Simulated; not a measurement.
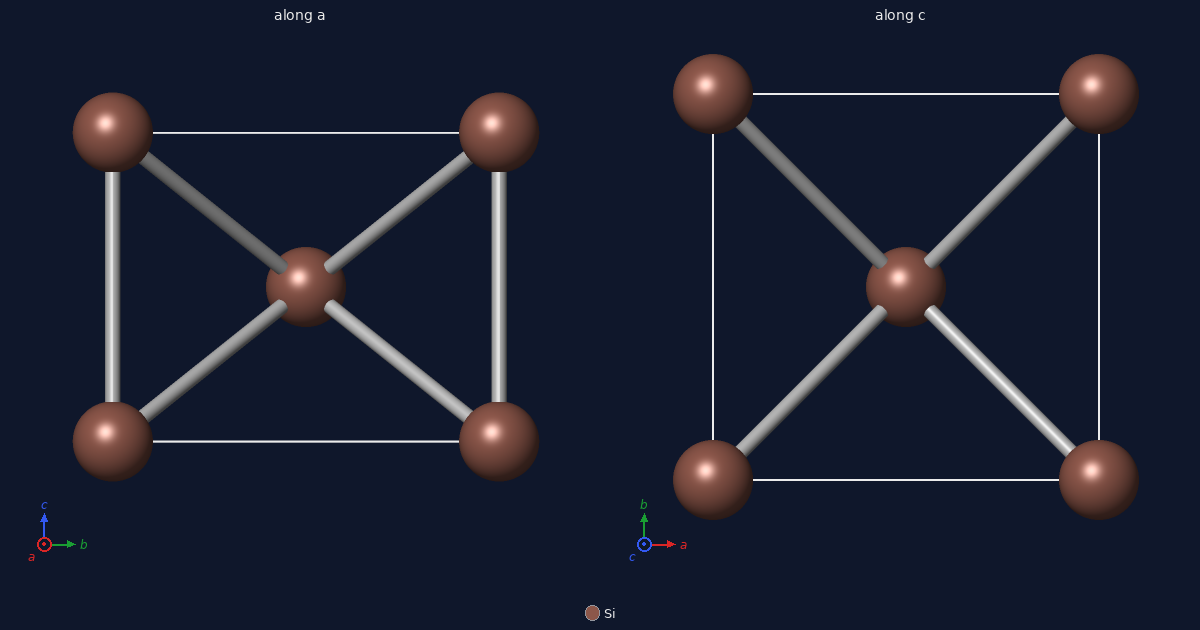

Ball-and-stick representation of a periodic structure, projected along the a axis and along the c axis. The frame is the conventional unit cell; atoms at its boundary are shown with their periodic copies.

Si, space group I4/mmm (No. 139), a = 3.25 Å, b = 3.25 Å, c = 2.60 Å, α = 90.00°, β = 90.00°, γ = 90.00°.

The calculation used DFT r2SCAN, scalar-relativistic, plane waves, PAW, with a kinetic-energy cutoff of 500 eV, k-points about 0.14 Å⁻¹ apart, Gaussian smearing of 0.15 eV, no spin polarisation.

Metal or not?

Answer. A metal: bands cross the Fermi level.

State the hydrostatic pressure.

Answer. The computed pressure is 1.5 GPa (compressed: it would expand).

Origin of the cell: a structure listed in the Materials Project. The cell was then strained or its atoms displaced on purpose. It went into a calculation with the program.

The r2SCAN single point behind this took 9.3 s of wall time on one thread of Arm Neoverse V2, with a peak memory of 0.41 GiB. The host was shared, and the program was a development build.
